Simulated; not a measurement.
Single-point calculation of In26WP27 (part 1 of 2)

System: In26WP27 (defect cell, 54 atoms in the cell).
Method: DFT PBE, scalar-relativistic, plane waves, PAW, spin-polarised.

The structure derives from an entry of the Crystallography Open Database.

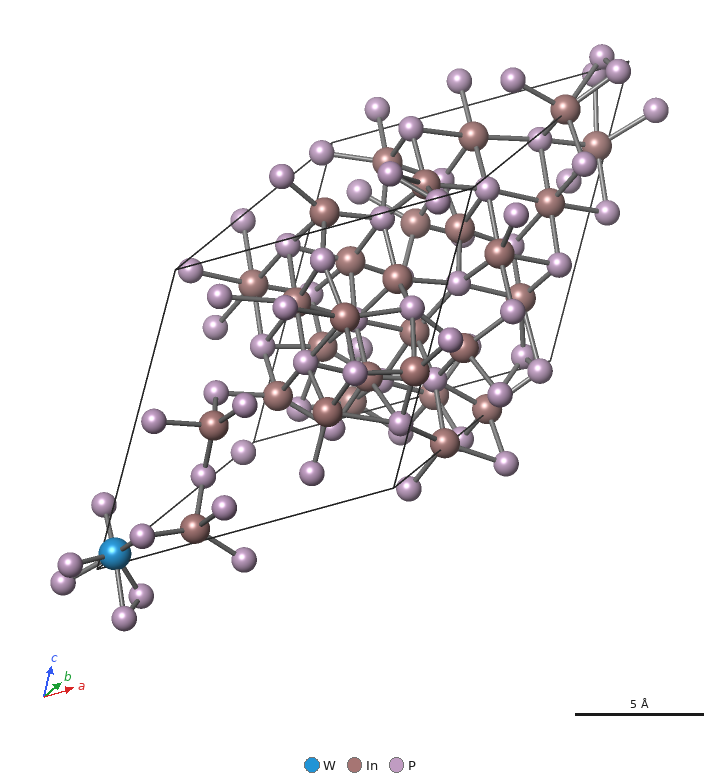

Fig. 1: The structure as given in the input (ball-and-stick view of the cell of the calculation, seen at an oblique angle; bonded neighbours outside the cell are drawn too). An atom can appear more than once, as a periodic image.

## Input file
```yaml
crystal:
  lattice:
    - [0.0, 8.565, 8.565]
    - [8.565, 0.0, 8.565]
    - [8.565, 8.565, 0.0]
  atoms:
    - { symbol: W, position: [0.0441129526, 0.0134550137, 0.0343714214], spin: 0.5 }
    - { symbol: In, position: [-0.0403307631, 0.0133503645, 0.3947590578] }
    - { symbol: In, position: [-0.0260812777, -0.0202554224, 0.7327907756] }
    - { symbol: In, position: [-0.0141703108, 0.3513836182, 0.0044199933] }
    - { symbol: In, position: [-0.0137531947, 0.301828282, 0.3430671544] }
    - { symbol: In, position: [-0.0059761489, 0.3741288638, 0.6251716802] }
    - { symbol: In, position: [-0.0145109615, 0.6226266321, 0.0034066533] }
    - { symbol: In, position: [-0.0261954113, 0.6857905727, 0.3498430038] }
    - { symbol: In, position: [0.000288656, 0.6618091664, 0.6700025996] }
    - { symbol: In, position: [0.3176587453, -0.00094277, 0.0499557011] }
    - { symbol: In, position: [0.2797723731, 0.0157447316, 0.397774307] }
    - { symbol: In, position: [0.3957521508, -0.035492723, 0.6379762393] }
    - { symbol: In, position: [0.3435064671, 0.3212475601, -0.038023541] }
    - { symbol: In, position: [0.3294369323, 0.3617765807, 0.3360503929] }
    - { symbol: In, position: [0.3256994351, 0.3207999023, 0.6665149003] }
    - { symbol: In, position: [0.3773293691, 0.6480711996, -0.0183795426] }
    - { symbol: In, position: [0.2953245988, 0.6964020476, 0.3675056126] }
    - { symbol: In, position: [0.3410381349, 0.6378654577, 0.6652074323] }
    - { symbol: In, position: [0.6288970655, -0.0420136953, 0.0046829812] }
    - { symbol: In, position: [0.6769985544, 0.0245203571, 0.3310204223] }
    - { symbol: In, position: [0.6488780539, 0.0265468246, 0.6531718938] }
    - { symbol: In, position: [0.6766126328, 0.3368440509, -0.0412027498] }
    - { symbol: In, position: [0.6444909382, 0.3482547612, 0.3205453769] }
    - { symbol: In, position: [0.6452917659, 0.3781993102, 0.6339709427] }
    - { symbol: In, position: [0.6640805853, 0.6509728964, -0.0119685395] }
    - { symbol: In, position: [0.6368228902, 0.6486842757, 0.3441263643] }
    - { symbol: In, position: [0.6939199673, 0.6688833066, 0.6654852171] }
    - { symbol: P, position: [0.2237678429, 0.1649386311, 0.1808680459] }
    - { symbol: P, position: [0.153812767, 0.2482780339, 0.4419905565] }
    - { symbol: P, position: [0.1100737171, 0.1692462736, 0.8094324731], spin: 0.5 }
    - { symbol: P, position: [0.1354652485, 0.6358333746, 0.0838447997] }
    - { symbol: P, position: [0.1491781455, 0.5358742654, 0.476571794] }
    - { symbol: P, position: [0.1666687162, 0.4878183479, 0.8288292574] }
    - { symbol: P, position: [0.2087217548, 0.8307518883, 0.1258338906], spin: 0.5 }
    - { symbol: P, position: [0.1256164754, 0.8670471147, 0.5165441111] }
    - { symbol: P, position: [0.1560643574, 0.9763722667, 0.8036770947], spin: 0.5 }
    - { symbol: P, position: [0.651672411, 0.0837485027, 0.107896833] }
    - { symbol: P, position: [0.4867379418, 0.165405171, 0.4885555366] }
    - { symbol: P, position: [0.4662720859, 0.1316062873, 0.8493649465] }
    - { symbol: P, position: [0.5193589679, 0.4510638633, 0.1385618218] }
    - { symbol: P, position: [0.4792976939, 0.4925968479, 0.4942050623] }
    - { symbol: P, position: [0.4933749266, 0.4663219376, 0.8394555089] }
    - { symbol: P, position: [0.5038859326, 0.7770714434, 0.1631256831] }
    - { symbol: P, position: [0.4599180624, 0.8236973185, 0.4979190835] }
    - { symbol: P, position: [0.5217804865, 0.80597045, 0.8143529986] }
    - { symbol: P, position: [0.8999390707, 0.1424875537, 0.1821682536], spin: 0.5 }
    - { symbol: P, position: [0.8235972818, 0.1618693831, 0.5796903815] }
    - { symbol: P, position: [0.8535514683, 0.0796272128, 0.9614672564], spin: 0.5 }
    - { symbol: P, position: [0.8322441453, 0.4766689104, 0.2047970694] }
    - { symbol: P, position: [0.7981628547, 0.5408050472, 0.5082022532] }
    - { symbol: P, position: [0.8388320379, 0.4842735857, 0.8358357391] }
    - { symbol: P, position: [0.9746807594, 0.8303523146, 0.0935170151], spin: 0.5 }
    - { symbol: P, position: [0.81470798, 0.8589989123, 0.4932414723] }
    - { symbol: P, position: [0.8350209774, 0.8118040268, 0.8634813751] }
magnetization:
  spin_polarized: true
basis:
  ecutwfc: 420
  fft_grid_basis: typed
kpoints:
  mp_grid: { grid: [1, 1, 1] }
hamiltonian:
  xc: pbe
  pseudopotentials: { kind: paw }
scf:
  occupations: { method: gaussian, width: 0.05 }
output:
  forces: true
  stress: false
  eigenvalues: true
  bader: true
  write_density: true
  volumetric_format: npy
  populations: true
```

Machine: 8 threads of Arm Neoverse V1, 24 GiB of memory available, shared host.

Run as:
```bash
dft run input.yaml --threads 8 --pin off --max-ram 16384MiB --backend cpu --events-out ev --progress --plain --runs-dir out
```

## The program's output
```
Engine: dft, aarch64-unknown-linux-gnu
Pseudopotentials: kind: paw
Pseudopotential: W, paw, valence charge 14, recommended cutoff 420 eV (normal), W.paw
Pseudopotential: In, paw, valence charge 13, recommended cutoff 420 eV (normal), In.paw
Pseudopotential: P, paw, valence charge 5, recommended cutoff 420 eV (normal), P.paw
Functional definition: PBE
  parameter kappa = 0.804
  parameter beta = 0.06672455060314922
  exchange = pbe_x(kappa = kappa, mu = beta*pi^2/3)
  correlation = pbe_c(beta = beta)
Crystal: 54 atoms, lattice volume = 1256.644 Å³
Basis set: ecut = 420 eV, 24597 PW (Γ), exchange–correlation on 162×162×162 points (8 copies of the dense FFT grid, shifted against one another)
Bands: 300, of which v1, the nominal top of the filled ones, is band 244 counted from 1 (243 counted from 0)
Symmetry: 1 space group operations
Space group: P1 (ITA 1), of the structure as read, at distance tolerance 1.1e-4 Å
Magnetic group: BNS 1.1 (UNI 1), of the structure as read, at distance tolerance 1.1e-4 Å
k-points: 1
Non-local potential: W, projectors of the file, l = 0: 3, l = 1: 2, l = 2: 2, l = 3: 1
Non-local potential: In, projectors of the file, l = 0: 2, l = 1: 2, l = 2: 2, l = 3: 2
Non-local potential: P, projectors of the file, l = 0: 2, l = 1: 2, l = 2: 2
PAW form: soft (Blöchl's): semilocal exchange-correlation on the pseudo side does not see the compensation charge
PAW one-centre angular grid: W, 590 points (default); XC on 64 Gauss nodes
PAW one-centre angular grid: In, 590 points (default); XC on 64 Gauss nodes
PAW one-centre angular grid: P, 110 points (default); XC on 64 Gauss nodes
Initial density: superposition of atomic densities (chi_scale 0.1, normalization cell)
Starting moments: Σ|m| = 3.5 μB on 7 of 54 sites
Initial wavefunctions: pseudopotential atomic-orbital guess
Functional: x = pbe(κ = 0.804, μ = 0.2195149727645171), c = pbe(β = 0.06672455060314922)
SCF iter   1: F=—  HF=-176332.967538 eV  |F-HF|=—  |Δ(HF+E_count)|=         —  Δρ=1.89e-2 (↑1.87e-2 ↓1.89e-2)  dr2=3.63e1  dr2_m=2.00e-1  M=0.506 μB ∫|m|=0.704 μB  β_m=0.30  ethr=3.10e-3  ⟨swp⟩=8.0  Hψ=2473  notcnv=0  defer=23
Mixer restart at iter 1: flushing history
preconditioner: auto → Resta (q_TF=auto, 2.330 Å⁻¹)  ε∞=4.5  [insulator: Δε(μ)=0.048 eV  Ē_g=12.255 eV  σ=0.050 eV  W_gap=0.51  n_scr=282 (ndim 8)  ℏωp=22.9 eV  f_vac=0.000  D(μ)=17.86/eV (n_scr^D=88)  ε∞_Penn≈4.5]
spin=Collinear: Resta preconditioning applied to the charge; magnetization (m = ρ↑ − ρ↓) channel mixes plain (no charge-response kernel on spin).
SCF iter   2: F=—  HF=-176328.327873 eV  |F-HF|=—  |Δ(HF+E_count)|=    4.64e0  Δρ=1.32e-2 (↑1.25e-2 ↓1.32e-2)  dr2=1.42e1  dr2_m=1.06e-1  M=0.425 μB ∫|m|=0.591 μB  β_m=0.54  ethr=3.10e-3  ⟨swp⟩=2.0  Hψ=705  notcnv=0  defer=101
preconditioner: auto → Kerker (q_TF=auto, 2.330 Å⁻¹)  [metal: Δε(μ)=0.040 eV  Ē_g=12.417 eV  σ=0.050 eV  W_gap=0.42  n_scr=282 (ndim 8)  ℏωp=22.9 eV  f_vac=0.000  D(μ)=19.29/eV (n_scr^D=112)]
spin=Collinear: Kerker preconditioning applied to the charge; magnetization (m = ρ↑ − ρ↓) channel mixes plain (no charge-response kernel on spin).
SCF iter   3: F=—  HF=-176328.651317 eV  |F-HF|=—  |Δ(HF+E_count)|=   3.23e-1  Δρ=5.03e-3 (↑4.30e-3 ↓5.03e-3)  dr2=3.85e0  dr2_m=7.44e-3  M=0.281 μB ∫|m|=0.366 μB  β_m=0.77  ethr=2.91e-3  ⟨swp⟩=3.0  Hψ=808  notcnv=0  defer=101
SCF iter   4: F=—  HF=-176328.604200 eV  |F-HF|=—  |Δ(HF+E_count)|=   4.71e-2  Δρ=1.45e-3 (↑1.44e-3 ↓1.45e-3)  dr2=3.68e-1  dr2_m=1.23e-4  M=0.180 μB ∫|m|=0.226 μB  β_m=0.88  ethr=7.91e-4  ⟨swp⟩=2.0  Hψ=753  notcnv=0  defer=102
SCF iter   5: F=—  HF=-176328.598998 eV  |F-HF|=—  |Δ(HF+E_count)|=   5.20e-3  Δρ=6.47e-4 (↑6.02e-4 ↓6.47e-4)  dr2=3.45e-2  dr2_m=3.28e-5  M=0.130 μB ∫|m|=0.162 μB  β_m=0.94  ethr=7.56e-5  ⟨swp⟩=3.0  Hψ=1098  notcnv=0  defer=102
SCF iter   6: F=—  HF=-176328.625726 eV  |F-HF|=—  |Δ(HF+E_count)|=   2.67e-2  Δρ=2.45e-4 (↑2.45e-4 ↓2.42e-4)  dr2=1.06e-2  dr2_m=8.72e-6  M=0.110 μB ∫|m|=0.135 μB  β_m=0.97  ethr=7.08e-6  ⟨swp⟩=3.0  Hψ=1123  notcnv=0  defer=102
SCF iter   7: F=—  HF=-176328.626229 eV  |F-HF|=—  |Δ(HF+E_count)|=   5.03e-4  Δρ=1.06e-4 (↑1.02e-4 ↓1.06e-4)  dr2=3.14e-3  dr2_m=4.72e-6  M=0.085 μB ∫|m|=0.105 μB  β_m=0.98  ethr=2.17e-6  ⟨swp⟩=2.0  Hψ=820  notcnv=0  defer=102
SCF iter   8: F=—  HF=-176328.626605 eV  |F-HF|=—  |Δ(HF+E_count)|=   3.76e-4  Δρ=6.37e-5 (↑6.01e-5 ↓6.37e-5)  dr2=7.43e-4  dr2_m=2.40e-6  M=0.060 μB ∫|m|=0.075 μB  β_m=0.99  ethr=6.45e-7  ⟨swp⟩=2.0  Hψ=772  notcnv=0  defer=102
SCF iter   9: F=—  HF=-176328.626703 eV  |F-HF|=—  |Δ(HF+E_count)|=   9.81e-5  Δρ=3.30e-5 (↑2.89e-5 ↓3.30e-5)  dr2=2.25e-4  dr2_m=1.61e-6  M=0.049 μB ∫|m|=0.061 μB  β_m=1.00  ethr=1.53e-7  ⟨swp⟩=2.0  Hψ=1093  notcnv=0  defer=102
SCF iter  10: F=—  HF=-176328.626708 eV  |F-HF|=—  |Δ(HF+E_count)|=   4.68e-6  Δρ=2.09e-5 (↑2.09e-5 ↓1.88e-5)  dr2=6.45e-5  dr2_m=6.82e-7  M=0.032 μB ∫|m|=0.040 μB  β_m=1.00  ethr=4.62e-8  ⟨swp⟩=2.0  Hψ=824  notcnv=0  defer=102
SCF iter  11: F=—  HF=-176328.626719 eV  |F-HF|=—  |Δ(HF+E_count)|=   1.08e-5  Δρ=9.62e-6 (↑9.62e-6 ↓8.84e-6)  dr2=9.55e-6  dr2_m=3.73e-7  M=0.024 μB ∫|m|=0.029 μB  β_m=1.00  ethr=1.32e-8  ⟨swp⟩=2.0  Hψ=1086  notcnv=0  defer=102
SCF iter  12: F=—  HF=-176328.626721 eV  |F-HF|=—  |Δ(HF+E_count)|=   2.59e-6  Δρ=5.90e-6 (↑5.90e-6 ↓5.38e-6)  dr2=4.51e-6  dr2_m=2.19e-7  M=0.018 μB ∫|m|=0.023 μB  β_m=1.00  ethr=1.96e-9  ⟨swp⟩=2.0  Hψ=820  notcnv=0  defer=102
SCF iter  13: F=—  HF=-176328.626722 eV  |F-HF|=—  |Δ(HF+E_count)|=   9.57e-7  Δρ=3.48e-6 (↑3.30e-6 ↓3.48e-6)  dr2=3.66e-7  dr2_m=9.07e-8  M=0.012 μB ∫|m|=0.015 μB  β_m=1.00  ethr=9.26e-10  ⟨swp⟩=2.0  Hψ=826  notcnv=0  defer=102
SCF iter  14: F=—  HF=-176328.626723 eV  |F-HF|=—  |Δ(HF+E_count)|=   4.95e-7  Δρ=2.34e-6 (↑2.11e-6 ↓2.34e-6)  dr2=9.51e-8  dr2_m=4.96e-8  M=0.009 μB ∫|m|=0.011 μB  β_m=1.00  ethr=7.51e-11  ⟨swp⟩=3.0  Hψ=1016  notcnv=0  defer=102
SCF iter  15: F=—  HF=-176328.626723 eV  |F-HF|=—  |Δ(HF+E_count)|=   2.82e-7  Δρ=1.42e-6 (↑1.42e-6 ↓1.32e-6)  dr2=2.65e-8  dr2_m=1.95e-8  M=0.006 μB ∫|m|=0.007 μB  β_m=1.00  ethr=1.95e-11  ⟨swp⟩=3.0  Hψ=1255  notcnv=0  defer=102
SCF iter  16: F=—  HF=-176328.626723 eV  |F-HF|=—  |Δ(HF+E_count)|=   1.25e-7  Δρ=8.19e-7 (↑8.19e-7 ↓8.18e-7)  dr2=7.18e-9  dr2_m=7.01e-9  M=0.003 μB ∫|m|=0.004 μB  β_m=1.00  ethr=5.45e-12  ⟨swp⟩=3.0  Hψ=1258  notcnv=0  defer=102
SCF iter  17: F=—  HF=-176328.626723 eV  |F-HF|=—  |Δ(HF+E_count)|=   4.31e-8  Δρ=4.95e-7 (↑4.82e-7 ↓4.95e-7)  dr2=3.98e-9  dr2_m=2.56e-9  M=0.002 μB ∫|m|=0.002 μB  β_m=1.00  ethr=1.47e-12  ⟨swp⟩=3.0  Hψ=1290  notcnv=0  defer=102
SCF iter  18: F=-176328.626723 eV  HF=-176328.626723 eV  |F-HF|=1.48e-9  |Δ(HF+E_count)|=   2.30e-8  Δρ=1.57e-7 (↑1.57e-7 ↓1.52e-7)  dr2=2.64e-9  dr2_m=1.35e-10  M=0.001 μB ∫|m|=0.001 μB  ethr=1.00e-12  ⟨swp⟩=12.5  Hψ=3357  notcnv=0
SCF 1 converged in 18 iterations: F = -176328.626723 eV  dr2 = 2.64e-9
  greatest PAW one-centre occupation: 1.000 electrons in one spin orbital (limit 2), on the W atom at site 0 (counted from 0), in its partial waves of l = 0
```

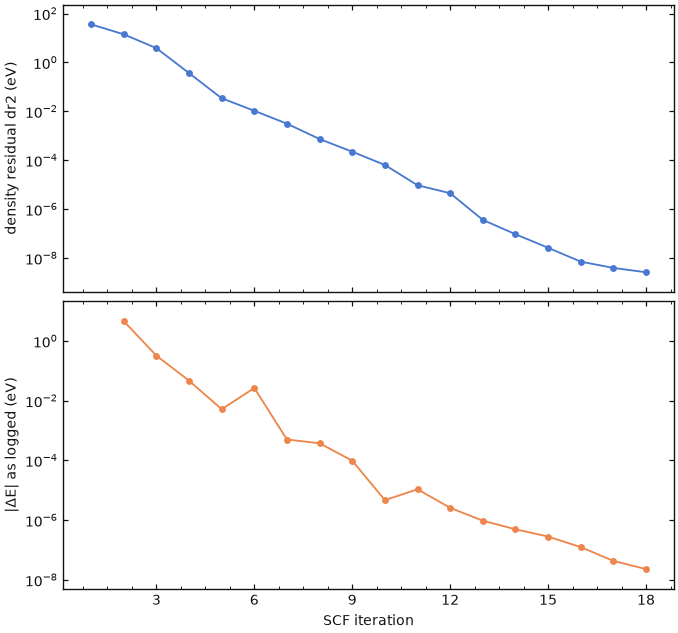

Fig. 2: Convergence of the self-consistent field: density residual dr2 and size of the energy change against the SCF iteration. The residual falls at every step.

```
iteration 18: the least curvature of the free energy that was read at this close is 0.160 (0.311 in the run's own bands): not negative
WARN: the starting moments were not kept: the SCF closed with an absolute magnetisation of 6.2e-4 μB, where they sum to 3.5 μB in size (7 sites). That is at most 0.1 of that sum. Measured as dr2_m measures the in/out step, that magnetisation stands 3.7e-9 eV from none, at or under the dr2_threshold of 1.0e-7 eV: it is no larger than a step whose dr2_m would equal this threshold. The system may hold no moment; this SCF shows only that its start led to no more than that. To try another start: raise the starting moments (crystal.atoms[].spin, magnetization.per_species, magnetization.initial_magnetization, or on a non-collinear deck that types none of these the spinor_matrix: blocks that start its atoms; where the total moment is fixed, keep their sum and leave initial_magnetization as it is; typed ones take the place of any that the run laid by itself, positive ones on a crystal's lanthanoids without a Hubbard term where scf.initial_density.shell_occupations: [] is typed) or, if the notice of its spin-set hold's release reads "site moments contracting" or "site moments show no strong build", lengthen the hold (scf.mixing.spin_hold: { on: { confirm: 4 } }). Each may lead to a state that holds a moment. A second SCF, from the converged charge density, with the starting moments and any scf.initial_density.shell_occupations laid on it anew, would have followed, and was not run: the deck does not ask for one (magnetization.retry_lost_moments is false, the default). To let it run, set magnetization.retry_lost_moments: true and run the deck again, where that key's refused combinations let it; where memory then withholds it, that run's warning says so.
SCF converged after 18 iterations
Magnetization: 0.0005 μB (243.5003 up, 243.4997 down)
Absolute magnetization: 0.0006 μB (∫|ρ↑−ρ↓|, with the PAW one-centre terms)
Spin contamination: 0.0000 ħ² per cell (⟨S²⟩ above its minimum at these occupations)
Per-site moments (μB) at R_I (Å): [(-2.6579443256645305e-6, 0.9625553563630773), (-2.681563256293954e-7, 1.0226180715186963), (1.3055664749544088e-6, 1.0827478017312784), (1.6856432378402606e-7, 1.0964294690019147), (1.5755399617153458e-6, 1.036548317365302), (7.393941370345117e-6, 1.1014983882778033), (4.303564989228161e-6, 1.049578116306958), (3.0757460090186364e-6, 1.0742576210731587), (8.800158154424963e-6, 1.1421429703672212), (8.793219391801453e-7, 1.0384055850915552), (3.053356505990942e-6, 1.043004636378446), (5.256305113510854e-6, 1.0534625905760575), (2.7724942022441133e-6, 1.049550437935087), (3.7244524264717365e-6, 1.0510782669576866), (1.2773302790424962e-5, 1.1515422278867347), (1.8006166913711438e-6, 1.071771229256436), (3.1226919367955555e-6, 1.1064315878475284), (3.333081237768734e-7, 1.0920336189760658), (3.25411474050433e-6, 1.0620759099432353), (2.294106029139288e-6, 1.0583768121502741), (2.672476483186752e-6, 1.100088935859153), (1.2969568174040254e-7, 1.052742782624711), (1.3377479385899764e-6, 1.1233074851641416), (1.717335460171422e-6, 1.0602607047891135), (3.1471237963002116e-6, 1.072222630028985), (9.164106117343102e-6, 1.1085285978427801), (3.5732860216433577e-7, 1.0211739903165171), (2.814389915463838e-6, 1.0465830602146688), (6.400253816393049e-6, 1.036548317365302), (9.448948023261522e-6, 0.884305375482079), (8.302346876079692e-6, 0.9053672427800469), (9.624098490527787e-6, 1.0742576210731587), (1.1530813272375788e-5, 1.1021411965215409), (1.1978850975474761e-5, 0.9625553563630773), (5.713076845493889e-6, 1.0226180715186963), (7.697210942241465e-6, 0.884305375482079), (1.0207773680746484e-5, 0.8997062999911761), (7.044280532207994e-6, 1.0673160522999767), (7.321336342026599e-6, 1.0384055850915552), (6.642322896338595e-6, 1.052742782624711), (7.297188658519041e-6, 1.0992021422798655), (3.945746836482986e-6, 1.049550437935087), (8.743394746047201e-6, 1.072222630028985), (1.0348212708054146e-5, 1.043004636378446), (8.026882653679717e-6, 1.0211739903165171), (8.300733943875237e-6, 0.9796009904944116), (2.4635894953794218e-6, 1.0602607047891135), (1.4264304628593217e-5, 0.8997062999911761), (1.6756444556917224e-6, 1.0432708404349316), (8.249667114906407e-6, 1.0289185638952127), (1.3257522160936765e-5, 1.1061495227040417), (7.82311588120873e-6, 0.9053672427800469), (6.05395507865111e-6, 1.0642830555808076), (6.739584698805988e-6, 1.049578116306958)]
Free energy (F): -176328.626723 eV
Harris-Foulkes:  -176328.626723 eV  (|F-HF|=1.48e-9)
Internal energy: -176328.598514 eV  (E = F + TS)
E sigma→0 (E₀):  -176328.612618 eV
Entropy (-TS):   -0.028210 eV (-0.522 meV/atom)
Fermi energy:    8.235153 eV
```

Cost: the run behind this (54 atoms in its input) took 2.6 min of wall time on 8 threads of Arm Neoverse V1. The machine was shared, so the time is rough. The program was a development build.
